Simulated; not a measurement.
# Preparing AlN (P6_3mc) as a host crystal, part 2 of 3

Aim: the runs on the perfect crystal AlN (P6_3mc) that a defect calculation needs first.

Plane-wave PAW DFT, PBEsol; relaxation of the host's cell and atoms; PAW set soft_1 (the session's first sound run).

So far. Step 3 (Dielectric tensors of the host): The principal values of the electronic dielectric tensor are 4.50, 4.50 and 4.73. The principal values of the static dielectric tensor are 8.20, 8.20 and 9.74.

## Step 4: Defect free supercell relaxed in its symmetry

This step: plane-wave PAW DFT, PBEsol; relaxation of the defect-free supercell in its symmetry; PAW set soft_1.

System of this step: AlN (P6_3mc). The cell holds 128 atoms: 64 Al and 64 N. Its edges and angles: a = 14.686 Å, b = 14.686 Å, c = 11.753 Å, α = 125.1°, β = 125.1°, γ = 94.5°.

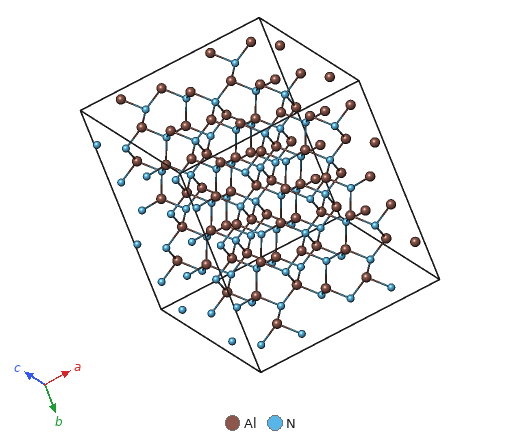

The cell of this step (aluminium brown, nitrogen blue). Bonds to atoms that aren't drawn are left out. Some periodic images of atoms are drawn too.

pristine.symmetric/input.yaml

```yaml
crystal:
  lattice:
    - [-9.3408221251, 5.3929260535, 9.9673535922]
    - [9.3408221251, -5.3929260535, 9.9673535922]
    - [3.1136073087, 5.3929261684, -9.9673535922]
  atoms:
    - { symbol: Al, position: [0.2080918742, 0.0414252076, 0.0] }
    - { symbol: Al, position: [0.2080918742, 0.2914252076, 0.25] }
    - { symbol: Al, position: [0.4580918742, 0.0414252076, 0.25] }
    - { symbol: Al, position: [0.4580918742, 0.2914252076, 0.0] }
    - { symbol: Al, position: [0.1664252076, 0.0830918742, 0.25] }
    - { symbol: Al, position: [0.1664252076, 0.3330918742, 0.0] }
    - { symbol: Al, position: [0.4164252076, 0.0830918742, 0.0] }
    - { symbol: Al, position: [0.4164252076, 0.3330918742, 0.25] }
    - { symbol: "N", position: [0.0535747924, 0.1369081258, 0.25] }
    - { symbol: "N", position: [0.0535747924, 0.3869081258, 0.0] }
    - { symbol: "N", position: [0.3035747924, 0.1369081258, 0.0] }
    - { symbol: "N", position: [0.3035747924, 0.3869081258, 0.25] }
    - { symbol: "N", position: [0.0119081258, 0.1785747924, 0.0] }
    - { symbol: "N", position: [0.0119081258, 0.4285747924, 0.25] }
    - { symbol: "N", position: [0.2619081258, 0.1785747924, 0.25] }
    - { symbol: "N", position: [0.2619081258, 0.4285747924, 0.0] }
    - { symbol: Al, position: [0.2080918742, 0.0414252076, 0.5] }
    - { symbol: Al, position: [0.2080918742, 0.2914252076, 0.75] }
    - { symbol: Al, position: [0.4580918742, 0.0414252076, 0.75] }
    - { symbol: Al, position: [0.4580918742, 0.2914252076, 0.5] }
    - { symbol: Al, position: [0.1664252076, 0.0830918742, 0.75] }
    - { symbol: Al, position: [0.1664252076, 0.3330918742, 0.5] }
    - { symbol: Al, position: [0.4164252076, 0.0830918742, 0.5] }
    - { symbol: Al, position: [0.4164252076, 0.3330918742, 0.75] }
    - { symbol: "N", position: [0.0535747924, 0.1369081258, 0.75] }
    - { symbol: "N", position: [0.0535747924, 0.3869081258, 0.5] }
    - { symbol: "N", position: [0.3035747924, 0.1369081258, 0.5] }
    - { symbol: "N", position: [0.3035747924, 0.3869081258, 0.75] }
    - { symbol: "N", position: [0.0119081258, 0.1785747924, 0.5] }
    - { symbol: "N", position: [0.0119081258, 0.4285747924, 0.75] }
    - { symbol: "N", position: [0.2619081258, 0.1785747924, 0.75] }
    - { symbol: "N", position: [0.2619081258, 0.4285747924, 0.5] }
    - { symbol: Al, position: [0.2080918742, 0.5414252076, 0.0] }
    - { symbol: Al, position: [0.2080918742, 0.7914252076, 0.25] }
    - { symbol: Al, position: [0.4580918742, 0.5414252076, 0.25] }
    - { symbol: Al, position: [0.4580918742, 0.7914252076, 0.0] }
    - { symbol: Al, position: [0.1664252076, 0.5830918742, 0.25] }
    - { symbol: Al, position: [0.1664252076, 0.8330918742, 0.0] }
    - { symbol: Al, position: [0.4164252076, 0.5830918742, 0.0] }
    - { symbol: Al, position: [0.4164252076, 0.8330918742, 0.25] }
    - { symbol: "N", position: [0.0535747924, 0.6369081258, 0.25] }
    - { symbol: "N", position: [0.0535747924, 0.8869081258, 0.0] }
    - { symbol: "N", position: [0.3035747924, 0.6369081258, 0.0] }
    - { symbol: "N", position: [0.3035747924, 0.8869081258, 0.25] }
    - { symbol: "N", position: [0.0119081258, 0.6785747924, 0.0] }
    - { symbol: "N", position: [0.0119081258, 0.9285747924, 0.25] }
    - { symbol: "N", position: [0.2619081258, 0.6785747924, 0.25] }
    - { symbol: "N", position: [0.2619081258, 0.9285747924, 0.0] }
    - { symbol: Al, position: [0.2080918742, 0.5414252076, 0.5] }
    - { symbol: Al, position: [0.2080918742, 0.7914252076, 0.75] }
    - { symbol: Al, position: [0.4580918742, 0.5414252076, 0.75] }
    - { symbol: Al, position: [0.4580918742, 0.7914252076, 0.5] }
    - { symbol: Al, position: [0.1664252076, 0.5830918742, 0.75] }
    - { symbol: Al, position: [0.1664252076, 0.8330918742, 0.5] }
    - { symbol: Al, position: [0.4164252076, 0.5830918742, 0.5] }
    - { symbol: Al, position: [0.4164252076, 0.8330918742, 0.75] }
    - { symbol: "N", position: [0.0535747924, 0.6369081258, 0.75] }
    - { symbol: "N", position: [0.0535747924, 0.8869081258, 0.5] }
    - { symbol: "N", position: [0.3035747924, 0.6369081258, 0.5] }
    - { symbol: "N", position: [0.3035747924, 0.8869081258, 0.75] }
    - { symbol: "N", position: [0.0119081258, 0.6785747924, 0.5] }
    - { symbol: "N", position: [0.0119081258, 0.9285747924, 0.75] }
    - { symbol: "N", position: [0.2619081258, 0.6785747924, 0.75] }
    - { symbol: "N", position: [0.2619081258, 0.9285747924, 0.5] }
    - { symbol: Al, position: [0.7080918742, 0.0414252076, 0.0] }
    - { symbol: Al, position: [0.7080918742, 0.2914252076, 0.25] }
    - { symbol: Al, position: [0.9580918742, 0.0414252076, 0.25] }
    - { symbol: Al, position: [0.9580918742, 0.2914252076, 0.0] }
    - { symbol: Al, position: [0.6664252076, 0.0830918742, 0.25] }
    - { symbol: Al, position: [0.6664252076, 0.3330918742, 0.0] }
    - { symbol: Al, position: [0.9164252076, 0.0830918742, 0.0] }
    - { symbol: Al, position: [0.9164252076, 0.3330918742, 0.25] }
    - { symbol: "N", position: [0.5535747924, 0.1369081258, 0.25] }
    - { symbol: "N", position: [0.5535747924, 0.3869081258, 0.0] }
    - { symbol: "N", position: [0.8035747924, 0.1369081258, 0.0] }
    - { symbol: "N", position: [0.8035747924, 0.3869081258, 0.25] }
    - { symbol: "N", position: [0.5119081258, 0.1785747924, 0.0] }
    - { symbol: "N", position: [0.5119081258, 0.4285747924, 0.25] }
    - { symbol: "N", position: [0.7619081258, 0.1785747924, 0.25] }
    - { symbol: "N", position: [0.7619081258, 0.4285747924, 0.0] }
    - { symbol: Al, position: [0.7080918742, 0.0414252076, 0.5] }
    - { symbol: Al, position: [0.7080918742, 0.2914252076, 0.75] }
    - { symbol: Al, position: [0.9580918742, 0.0414252076, 0.75] }
    - { symbol: Al, position: [0.9580918742, 0.2914252076, 0.5] }
    - { symbol: Al, position: [0.6664252076, 0.0830918742, 0.75] }
    - { symbol: Al, position: [0.6664252076, 0.3330918742, 0.5] }
    - { symbol: Al, position: [0.9164252076, 0.0830918742, 0.5] }
    - { symbol: Al, position: [0.9164252076, 0.3330918742, 0.75] }
    - { symbol: "N", position: [0.5535747924, 0.1369081258, 0.75] }
    - { symbol: "N", position: [0.5535747924, 0.3869081258, 0.5] }
    - { symbol: "N", position: [0.8035747924, 0.1369081258, 0.5] }
    - { symbol: "N", position: [0.8035747924, 0.3869081258, 0.75] }
    - { symbol: "N", position: [0.5119081258, 0.1785747924, 0.5] }
    - { symbol: "N", position: [0.5119081258, 0.4285747924, 0.75] }
    - { symbol: "N", position: [0.7619081258, 0.1785747924, 0.75] }
    - { symbol: "N", position: [0.7619081258, 0.4285747924, 0.5] }
    - { symbol: Al, position: [0.7080918742, 0.5414252076, 0.0] }
    - { symbol: Al, position: [0.7080918742, 0.7914252076, 0.25] }
    - { symbol: Al, position: [0.9580918742, 0.5414252076, 0.25] }
    - { symbol: Al, position: [0.9580918742, 0.7914252076, 0.0] }
    - { symbol: Al, position: [0.6664252076, 0.5830918742, 0.25] }
    - { symbol: Al, position: [0.6664252076, 0.8330918742, 0.0] }
    - { symbol: Al, position: [0.9164252076, 0.5830918742, 0.0] }
    - { symbol: Al, position: [0.9164252076, 0.8330918742, 0.25] }
    - { symbol: "N", position: [0.5535747924, 0.6369081258, 0.25] }
    - { symbol: "N", position: [0.5535747924, 0.8869081258, 0.0] }
    - { symbol: "N", position: [0.8035747924, 0.6369081258, 0.0] }
    - { symbol: "N", position: [0.8035747924, 0.8869081258, 0.25] }
    - { symbol: "N", position: [0.5119081258, 0.6785747924, 0.0] }
    - { symbol: "N", position: [0.5119081258, 0.9285747924, 0.25] }
    - { symbol: "N", position: [0.7619081258, 0.6785747924, 0.25] }
    - { symbol: "N", position: [0.7619081258, 0.9285747924, 0.0] }
    - { symbol: Al, position: [0.7080918742, 0.5414252076, 0.5] }
    - { symbol: Al, position: [0.7080918742, 0.7914252076, 0.75] }
    - { symbol: Al, position: [0.9580918742, 0.5414252076, 0.75] }
    - { symbol: Al, position: [0.9580918742, 0.7914252076, 0.5] }
    - { symbol: Al, position: [0.6664252076, 0.5830918742, 0.75] }
    - { symbol: Al, position: [0.6664252076, 0.8330918742, 0.5] }
    - { symbol: Al, position: [0.9164252076, 0.5830918742, 0.5] }
    - { symbol: Al, position: [0.9164252076, 0.8330918742, 0.75] }
    - { symbol: "N", position: [0.5535747924, 0.6369081258, 0.75] }
    - { symbol: "N", position: [0.5535747924, 0.8869081258, 0.5] }
    - { symbol: "N", position: [0.8035747924, 0.6369081258, 0.5] }
    - { symbol: "N", position: [0.8035747924, 0.8869081258, 0.75] }
    - { symbol: "N", position: [0.5119081258, 0.6785747924, 0.5] }
    - { symbol: "N", position: [0.5119081258, 0.9285747924, 0.75] }
    - { symbol: "N", position: [0.7619081258, 0.6785747924, 0.75] }
    - { symbol: "N", position: [0.7619081258, 0.9285747924, 0.5] }
basis:
  ecutwfc: 420
  xc_grid: 2
hamiltonian:
  xc: pbesol
  pseudopotentials: { kind: paw, paw: { folder: soft_1 }, xc_functional: pbe }
kpoints:
  mp_grid: { grid: [1, 1, 1] }
scf:
  occupations: { method: fermi_dirac, width: 0.01 }
  max_iter: 100
  lower_state_search: "off"
output:
  forces: true
relax:
  f_tol: 0.015
  max_steps: 60
  escape_saddle: false
checkpoint:
  write: "../pristine.symmetric.run"
  compress: false
  write_wavefunctions: false
  write_every: 100000
```

On the command line:

```sh
$ dft run input.yaml --threads 32 --pin off --max-ram 84787MiB --backend cuda --events-out ev --progress --plain --runs-dir out --max-vram 78GiB
```

Numbers of over 12 decimals in the logs are rounded to 6 here.

Log:

```text
[...]
device memory: the entry about to start is reckoned to put 3.9 GiB on a device that reports 171.9 GiB free (of which the cap on the GPU budget leaves the run 78.0 GiB)
GPU FFT provider: cuFFT
GPU libraries: cuBLAS 13.8.1, cuFFT 12.4.0, cuSOLVER 12.3.2
GPU matrix products: emulated (plane waves: as basis.precision tells), large ones in fixed point in workspaces of 1.00 GiB
Crystal: 128 atoms, lattice volume = 1338.931 Å³
Basis set: ecut = 420 eV, 26161 PW (Γ), exchange–correlation on 200×200×160 points (8 copies of the dense FFT grid, shifted against one another)
Bands: 384, of which v1, the nominal top of the filled ones, is band 256 counted from 1 (255 counted from 0)
Symmetry: 128 space group operations
[...]
k-points: 1
[...]
GPU buffer pool allocated for 800000 grid points (all kernels)
GPU transforms: local potential and band sums: pruned to the plane-wave sphere, on 100×100×80
[...]
SCF iter   1: F=—  HF=-58067.939408 eV  |Δ(HF+E_count)|=         —  Δρ=1.31e-1  dr2=2.81e2  Hψ=1704
[...]
SCF iter   7: F=-57980.541176 eV  HF=-57980.541176 eV  |Δ(HF+E_count)|=   7.77e-6  Δρ=4.87e-6  dr2=2.40e-7  Hψ=900
SCF 1 converged in 7 iterations: F = -57980.541176 eV  dr2 = 2.40e-7
[...]
relax step   1: F+E_penalty+E_count = -57980.54117604 eV  Δ(F+E_penalty+E_count) = +0.000e0 eV  max|allowed force component| = 1.549e-2 eV/Å  Δτ_max = 0.0000 Å  (7 SCF iters, dr2 threshold 5.63e-6 eV, accepted)
[...]
SCF iter   6: F=-57980.542222 eV  HF=-57980.542222 eV  |Δ(HF+E_count)|=  6.40e-10  Δρ=5.66e-8  dr2=3.00e-11  Hψ=651
SCF 2 converged in 6 iterations: F = -57980.542222 eV  dr2 = 3.00e-11
relax step   2: F+E_penalty+E_count = -57980.54222247 eV  Δ(F+E_penalty+E_count) = -1.046e-3 eV  max|allowed force component| = 1.057e-2 eV/Å  Δτ_max = 0.0013 Å  (6 SCF iters, accepted)
SCF converged after 6 iterations
Free energy (F): -57980.542222 eV
[...]
Internal energy: -57980.542222 eV  (E = F + TS)
E sigma→0 (E₀):  -57980.542222 eV
Fermi energy:    9.092940 eV
[...]
--- Forces (eV/Å), atoms counted from 1 ---
  atom   1  Al    -0.00464506     0.00268183    -0.01056901
  atom   2  Al    -0.00464506     0.00268183    -0.01056901
  atom   3  Al    -0.00464506     0.00268183    -0.01056901
  atom   4  Al    -0.00464506     0.00268183    -0.01056901
  atom   5  Al     0.00464506    -0.00268183    -0.01056901
  atom   6  Al     0.00464506    -0.00268183    -0.01056901
  [... 122 more lines of this table ...]
  max |Σ_I F_I| component: 2.20e-6 eV/Å
--- Relaxed structure (2 steps of the walk, 2 accepted, 0 SCFs on fresh bases) ---
  F+E_penalty+E_count = -57980.54222247 eV   max|allowed force component| = 1.057e-2 eV/Å
  atoms:
    - { symbol: Al, position: [0.208036, 0.041466, -2.7755575615628914e-17] }
    - { symbol: Al, position: [0.208036, 0.291466, 0.250000] }
    - { symbol: Al, position: [0.458036, 0.041466, 0.250000] }
    - { symbol: Al, position: [0.458036, 0.291466, -6.938893903907228e-17] }
    - { symbol: Al, position: [0.166466, 0.083036, 0.250000] }
    - { symbol: Al, position: [0.166466, 0.333036, 2.7755575615628914e-17] }
  [... 122 more lines of this table ...]
```

The job ended after 2.3 s (1 × NVIDIA GB200 with 32 threads of Arm Neoverse V2, shared host; peak memory 1.1 GiB; 7 s of CPU time).

Hardly anything moved in the relaxation; the energy changed by under 0.2 meV an atom.

## Step 5: Defect free supercell relaxed from displaced atoms

This step: plane-wave PAW DFT, PBEsol; relaxation of the defect-free supercell from random displacements, a test of the host's stability; PAW set soft_1.

pristine.rattled/input.yaml, as its differences from pristine.symmetric/input.yaml of step 4:

```diff
@@ -150,6 +150,6 @@
   f_tol: 0.015
-  max_steps: 60
-  escape_saddle: false
+  max_steps: 120
+  random_displacement: { amplitude: 0.06, seed: 5318 }
 checkpoint:
-  write: "../pristine.symmetric.run"
+  write: "../pristine.rattled.run"
   compress: false
```

Log:

```text
[...]
Crystal: 128 atoms, lattice volume = 1338.931 Å³
Basis set: ecut = 420 eV, 26161 PW (Γ), exchange–correlation on 200×200×160 points (8 copies of the dense FFT grid, shifted against one another)
Bands: 384, of which v1, the nominal top of the filled ones, is band 256 counted from 1 (255 counted from 0)
Symmetry: 1 space group operations
k-points: 1
[...]
SCF iter   1: F=—  HF=-58064.481158 eV  |Δ(HF+E_count)|=         —  Δρ=1.32e-1  dr2=2.86e2  Hψ=1659
[...]
SCF iter   2: F=—  HF=-57980.372919 eV  |Δ(HF+E_count)|=    8.41e1  Δρ=4.53e-2  dr2=1.57e1  Hψ=862
[...]
SCF iter   7: F=-57975.737900 eV  HF=-57975.737901 eV  |Δ(HF+E_count)|=   1.32e-6  Δρ=1.44e-5  dr2=2.65e-6  Hψ=1110
SCF 1 converged in 7 iterations: F = -57975.737900 eV  dr2 = 2.65e-6
[...]
relax step   1: F+E_penalty+E_count = -57975.73790012 eV  Δ(F+E_penalty+E_count) = +0.000e0 eV  max|allowed force component| = 2.077e0 eV/Å  Δτ_max = 0.0000 Å  (7 SCF iters, dr2 threshold 5.63e-6 eV, accepted)
[...]
relax step   2: F+E_penalty+E_count = -57979.08023168 eV  Δ(F+E_penalty+E_count) = -3.342e0 eV  max|allowed force component| = 1.232e0 eV/Å  Δτ_max = 0.0568 Å  (6 SCF iters, dr2 threshold 1.00e-4 eV, accepted)
relax step   3: F+E_penalty+E_count = -57980.54225572 eV  Δ(F+E_penalty+E_count) = -1.462e0 eV  max|allowed force component| = 2.096e-2 eV/Å  Δτ_max = 0.0493 Å  (6 SCF iters, dr2 threshold 9.49e-5 eV, accepted)
relax step   4: F+E_penalty+E_count = -57980.54225949 eV  Δ(F+E_penalty+E_count) = -3.779e-6 eV  max|allowed force component| = 2.084e-2 eV/Å  Δτ_max = 0.0000 Å  (4 SCF iters, accepted)
relax step   5: F+E_penalty+E_count = -57980.52410075 eV  Δ(F+E_penalty+E_count) = +1.816e-2 eV  max|allowed force component| = 7.918e-2 eV/Å  Δτ_max = 0.0103 Å  (6 SCF iters, rejected (line search))
[...]
SCF iter   1: F=—  HF=-57980.551193 eV  |Δ(HF+E_count)|=         —  Δρ=1.17e-3  dr2=2.16e-2  Hψ=715
[...]
SCF iter   2: F=—  HF=-57980.545262 eV  |Δ(HF+E_count)|=   5.93e-3  Δρ=6.58e-4  dr2=6.52e-3  Hψ=442
[...]
SCF iter   6: F=-57980.542674 eV  HF=-57980.542674 eV  |Δ(HF+E_count)|=   1.33e-8  Δρ=2.50e-6  dr2=7.00e-8  Hψ=900
SCF 6 converged in 6 iterations: F = -57980.542674 eV  dr2 = 7.00e-8
[...]
relax step   6: F+E_penalty+E_count = -57980.54267396 eV  Δ(F+E_penalty+E_count) = -4.145e-4 eV  max|allowed force component| = 4.372e-3 eV/Å  Δτ_max = 0.0018 Å  (6 SCF iters, accepted)
SCF converged after 6 iterations
Free energy (F): -57980.542674 eV
[...]
Internal energy: -57980.542674 eV  (E = F + TS)
E sigma→0 (E₀):  -57980.542674 eV
Fermi energy:    9.094339 eV
[...]
--- Forces (eV/Å), atoms counted from 1 ---
  atom   1  Al    -0.00183181    -0.00339692     0.00031622
  atom   2  Al    -0.00192338    -0.00317583    -0.00000603
  atom   3  Al    -0.00025110    -0.00029144     0.00168835
  atom   4  Al     0.00145156    -0.00130183    -0.00019694
  atom   5  Al    -0.00005668     0.00096433     0.00034188
  atom   6  Al     0.00065633     0.00105598     0.00192136
  [... 122 more lines of this table ...]
  max |Σ_I F_I| component: 6.15e-6 eV/Å
--- Relaxed structure (6 steps of the walk, 5 accepted, 0 SCFs on fresh bases) ---
  F+E_penalty+E_count = -57980.54267396 eV   max|allowed force component| = 4.372e-3 eV/Å
  atoms:
    - { symbol: Al, position: [0.208184, 0.041092, 9.157502078874225e-5] }
    - { symbol: Al, position: [0.208184, 0.291096, 0.250097] }
    - { symbol: Al, position: [0.458163, 0.041068, 0.250069] }
    - { symbol: Al, position: [0.458180, 0.291086, 7.372218506007666e-5] }
    - { symbol: Al, position: [0.166607, 0.082625, 0.250057] }
    - { symbol: Al, position: [0.166607, 0.332625, 5.1003997988283145e-5] }
  [... 122 more lines of this table ...]
```

Elapsed: 5.9 s, on 1 × NVIDIA GB200 with 32 threads; peak memory 1.1 GiB; 21 s of CPU time.

The steps of the relaxation:

| step | energy less that of the first step (eV) | largest force component (eV/Å) |
| --- | --- | --- |
| 1 | 0.0000 | 2.0766 |
| 2 | -3.3423 | 1.2322 |
| 3 | -4.8044 | 0.0210 |
| 4 | -4.8044 | 0.0208 |
| 5 | -4.7862 | 0.0792 |
| 6 | -4.8048 | 0.0044 |

Relaxation step 5 was tried and not accepted.

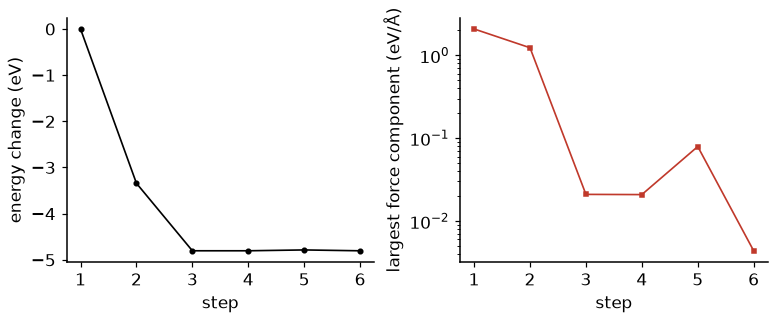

Energy and largest force along the relaxation.

The relaxation ends 38 meV an atom lower than the displaced start, with a largest force component of 0.0044 eV/Å.

## Step 6: Host on a dense mesh

This step: plane-wave PAW DFT, PBEsol; single point of the defect-free host, a test of the k-point sampling; PAW set soft_1.

System of this step: AlN (P6_3mc). The structure is hexagonal, space group P6_3mc (No. 186). Conventional cell: a = 3.114 Å, b = 3.114 Å, c = 4.984 Å, α = 90.00°, β = 90.00°, γ = 120.00°. Al has 4 N at 1.89 to 1.90 Å nearest. Nearest to N lie 4 Al at 1.89 to 1.90 Å. Farther neighbours and most contacts between anions are not listed.

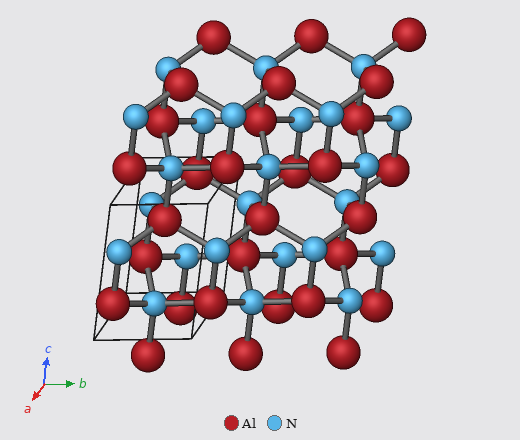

The cell of this step (aluminium red, nitrogen blue). 2×3×2 cells are drawn. Some periodic images of atoms are drawn too.

dense/input.yaml

```yaml
crystal:
  lattice:
    - [3.1136073585, 2.87e-08, 0.0]
    - [-1.5568037041, 2.6964630555, 0.0]
    - [0.0, 0.0, 4.9836767961]
  atoms:
    - { symbol: Al, position: [0.6666666667, 0.3333333333, 0.4990341637] }
    - { symbol: Al, position: [0.3333333333, 0.6666666667, 0.9990341637] }
    - { symbol: "N", position: [0.6666666667, 0.3333333333, 0.8809658363] }
    - { symbol: "N", position: [0.3333333333, 0.6666666667, 0.3809658363] }
basis:
  ecutwfc: 420
  xc_grid: 2
hamiltonian:
  xc: pbesol
  pseudopotentials: { kind: paw, paw: { folder: soft_1 }, xc_functional: pbe }
kpoints:
  mp_grid: { grid: [10, 10, 6] }
scf:
  occupations: { method: fermi_dirac, width: 0.01 }
  max_iter: 100
  lower_state_search: "off"
checkpoint:
  write: "../dense.run"
  compress: false
  write_wavefunctions: false
  write_every: 100000
```

Log:

```text
[...]
GPU FFT provider: cuFFT
GPU libraries: cuBLAS 13.8.1, cuFFT 12.4.0, cuSOLVER 12.3.2
[...]
Crystal: 4 atoms, lattice volume = 41.842 Å³
Basis set: ecut = 420 eV, 809 PW (Γ), exchange–correlation on 48×48×72 points (8 copies of the dense FFT grid, shifted against one another)
Bands: 12, of which v1, the nominal top of the filled ones, is band 8 counted from 1 (7 counted from 0)
Symmetry: 12 space group operations
[...]
k-points: 56 of 600 (time reversal used)
[...]
GPU buffer pool allocated for 20736 grid points (all kernels)
[...]
SCF iter   1: F=—  HF=-1814.635047 eV  |Δ(HF+E_count)|=         —  Δρ=1.30e-1  dr2=8.74e0  Hψ=4193
[...]
SCF iter   6: F=-1811.925428 eV  HF=-1811.925428 eV  |Δ(HF+E_count)|=   6.65e-8  Δρ=5.92e-6  dr2=1.40e-8  Hψ=1355
SCF 1 converged in 6 iterations: F = -1811.925428 eV  dr2 = 1.40e-8
[...]
SCF converged after 6 iterations
Free energy (F): -1811.925428 eV
[...]
Internal energy: -1811.925428 eV  (E = F + TS)
E sigma→0 (E₀):  -1811.925428 eV
Fermi energy:    9.081922 eV
[...]
```

Wall time 1 s (1 × NVIDIA GB200 with 32 threads); peak memory 0.9 GiB.

(Part 2 of 3 ends here.)

[Logs are printed without paths, hosts, clocks, repeated set-up lines and the standing remarks that a program may print on its own settings, such as how far it seeks lower states.]

[Hosts, paths, dates, database ids (printed as entryN), source tags and the programs' standing remarks are cut or masked in the printed files.]

[Runs of the host that timed out are not shown.]

[For some hosts the program warned that the k-mesh of the response run may be too coarse for force constants and the static dielectric constant; such warnings are not always shown.]
